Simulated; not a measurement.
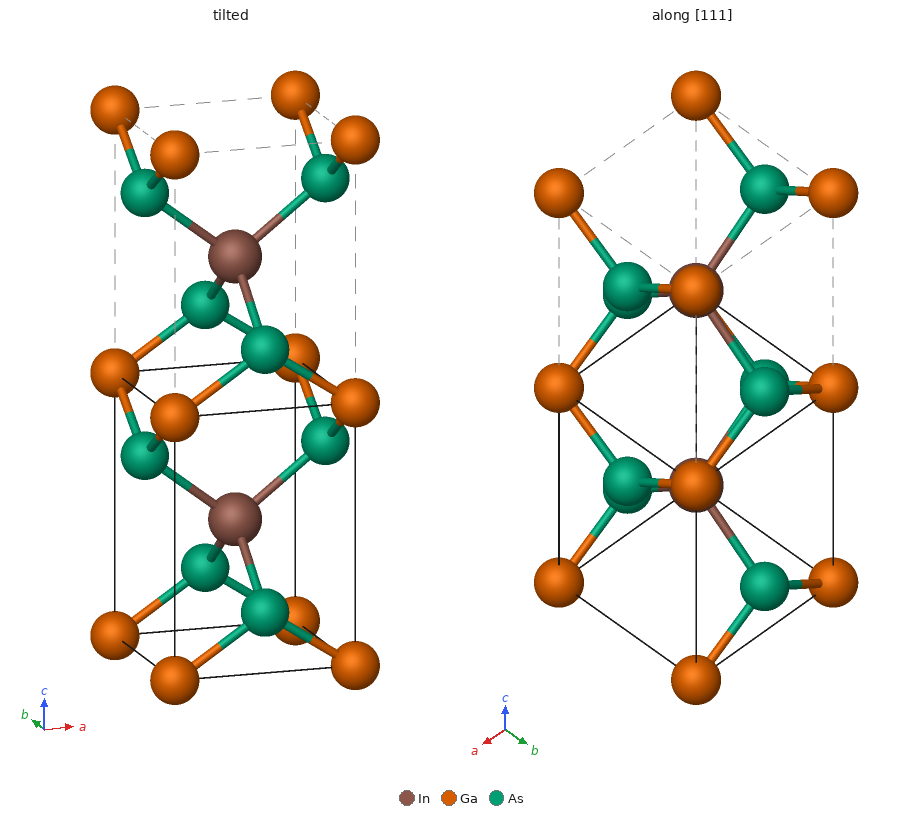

A ball-and-stick picture of a crystal structure, seen slightly off an axis and along [111]. A block of 1×1×2 cells is shown, with one conventional unit cell in solid outline.

The stoichiometry is InGaAs₂. The structure has P-4m2 (No. 115) symmetry and a primitive tetragonal lattice. Atoms per cell: 4 (1 In, 1 Ga, 2 As). Each In atom has four As in a tetrahedral arrangement around it. Each Ga is bonded to four As in a tetrahedral arrangement. Each As atom has two In and two Ga in a tetrahedral arrangement around it. The bonds build a three-dimensional framework.

The initial geometry was a structure listed in the Materials Project. Atoms and cell were optimised with the program, DFT PBE+D3(BJ), scalar-relativistic, plane waves, PAW.

Timing: the PBE+D3(BJ) cell relaxation behind this (4 atoms in its input) took 3.4 min (wall time) on one thread of Arm Neoverse V2, with a peak memory of 0.66 GiB. The host was shared, and the program was a development build.
